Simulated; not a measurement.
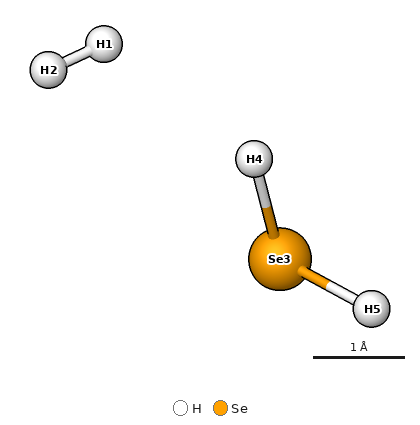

Figure 1. The input geometry (ball-and-stick view, seen at a tilt; atoms are numbered from 1 in the order of the input). Bond lengths as drawn: H–H 0.75 Å and H–Se 1.47 Å.

H4Se: single-point calculation

H4Se, SMILES [H][H].[SeH2], computed with RKS r2SCAN-D4/def2-TZVPPD.

The geometry is a complex of two molecules. The geometry comes from this level: PBE0-D4/def2-TZVP.

The input
```yaml
crystal:
  periodic: [false, false, false]
  atoms:
    - {symbol: H, position_ang: [-0.269465, -0.549812, -2.140199]}
    - {symbol: H, position_ang: [0.092992, 0.080544, -2.309838]}
    - {symbol: Se, position_ang: [-0.474111, 0.367051, 1.109974]}
    - {symbol: H, position_ang: [0.831873, -0.219809, 0.793130]}
    - {symbol: H, position_ang: [-0.181287, 0.322026, 2.546934]}
basis:
  gaussian: {orbitals: "def2-TZVPPD.json"}
hamiltonian: {xc: r2scan, dispersion: d4}
```

Machine: 2 CPU threads, shared host.

Command:
```bash
dft run in.yaml --threads 2 --pin off --events-out ev --progress --plain --max-ram 5222MiB
```

The program's output
```
Functional definition: r2SCAN
  name "r2SCAN"
  cite "Furness, Kaplan, Ning, Perdew & Sun, J. Phys. Chem. Lett. 11, 8208 (2020) doi:10.1021/acs.jpclett.0c02405"
  cite "Furness, Kaplan, Ning, Perdew & Sun, J. Phys. Chem. Lett. 11, 9248 (2020) doi:10.1021/acs.jpclett.0c03077"
  parent r2scan
  parameter k0 = 0.174
  parameter k1 = 0.065
  parameter a1 = 4.9479
  exchange = r2scan_x(k0 = k0, k1 = k1, a1 = a1)
  correlation = r2scan_c
659 factors; their error is unknown
mean field evaluation 1: about -65413.2039 eV, gradient 1.3e1 eV
mean field evaluation 2: about -65413.5593 eV, gradient 6.7e0 eV
mean field evaluation 4: about -65413.6886 eV, gradient 3.1e-1 eV
mean field evaluation 8: about -65413.6744 eV, gradient 6.2e-3 eV
mean field -65413.67439035 eV, -2403.9081948642 hartree, gradient 3.3e-5 eV, S^2 0.000000; 0 other end points of the search recorded, 0 dependent functions left out
reference -65413.67440505 eV, -2403.9081954047 hartree; 19, 19 occupied and 106, 106 virtual orbitals, 659 factors
Total energy: -65413.68317472 eV, -2403.9085176839 hartree
```

Key numbers

```json
{"quantity": "outcome", "value": "converged"}
{"quantity": "total energy", "value": "−65413.6832 eV"}
{"quantity": "mean-field energy", "value": "−65413.6744 eV"}
{"quantity": "dispersion energy", "value": "−0.0088 eV"}
{"quantity": "SCF solution under orbital rotations", "value": "stable"}
{"quantity": "wall time", "value": "1.4 s (CPU time 2.5 s)"}
{"quantity": "peak memory", "value": "0.13 GiB"}
```
